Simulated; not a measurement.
# K₂Se: infrared lines

K₂Se in the cubic space group Fm3̄m, with a = 7.407 Å. Zone-centre modes computed with LDA by linear response (a plane-wave cutoff of 420 eV and 6 × 6 × 6 k-points). Each line is drawn with a width of 6 cm⁻¹, chosen for the plot; the lines are those of transverse modes, and the longitudinal ones of polar modes lie higher.

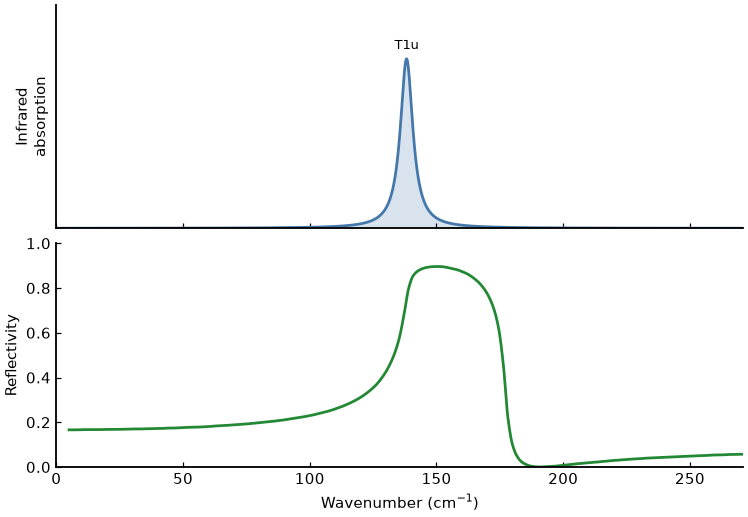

The primitive cell has three atoms, so there are 6 optical modes at the zone centre; they fall on two frequencies. Only the T1u mode at 138.2 cm⁻¹ shows in the infrared spectrum. The vibrations raise the dielectric constant from 3.44 (electrons alone) to 5.65. By the Lyddane–Sachs–Teller relation the longitudinal partner of the single infrared mode then lies at 177 cm⁻¹. More than 80 % of the light is reflected from about 140 to 170 cm⁻¹: the reststrahlen band. The reflectivity treats each mode as an oscillator whose damping is assumed to be 2 % of its frequency.

```
frequency (cm⁻¹)  modes  symmetry  infrared (strongest = 100)
           130.5      3       T2g                           0
           138.2      3       T1u                         100
```

The run (DFPT phonons, LDA, K2Se, 3 atoms, k-mesh 6×6×6, cutoff 420 eV) took 19 s on 4 threads of Arm Neoverse V2, shared host.
